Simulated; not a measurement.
# SrCl₂: the dielectric function

SrCl₂, cubic, space group Fm3̄m (No. 225); a = 6.977 Å. The response was computed with PBE, from independent transitions between the bands, on a mesh of 12 × 12 × 12 k-points, with Gaussian lines of 0.25 eV full width.

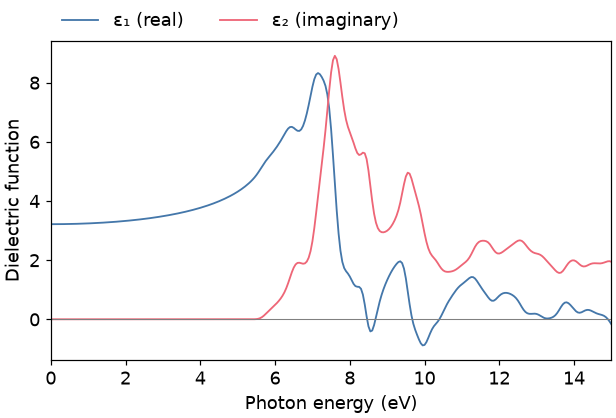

With the ions held still, the dielectric constant at zero frequency is 3.21; its root, 1.79, is the refractive index between the lattice vibrations and the gap. ε₂ is largest at 7.6 eV, where it reaches 8.91, with further clear peaks at 9.6 and 12.5 eV. ε₁ first turns negative at 8.5 eV. The smallest vertical gap on the mesh is 5.51 eV.

No excitons are included, and in a crystal with so wide a gap they dominate the measured onset. Local fields are left out too. The gap of PBE is as a rule too small: direct transitions that show just above it here may need more energy in the real crystal.

Run time: 11 s on 4 threads of Arm Neoverse V2, shared host (SCF and optical response, PBE, SrCl2, 3 atoms, k-mesh 6×6×6, cutoff 420 eV, dense mesh 12×12×12).
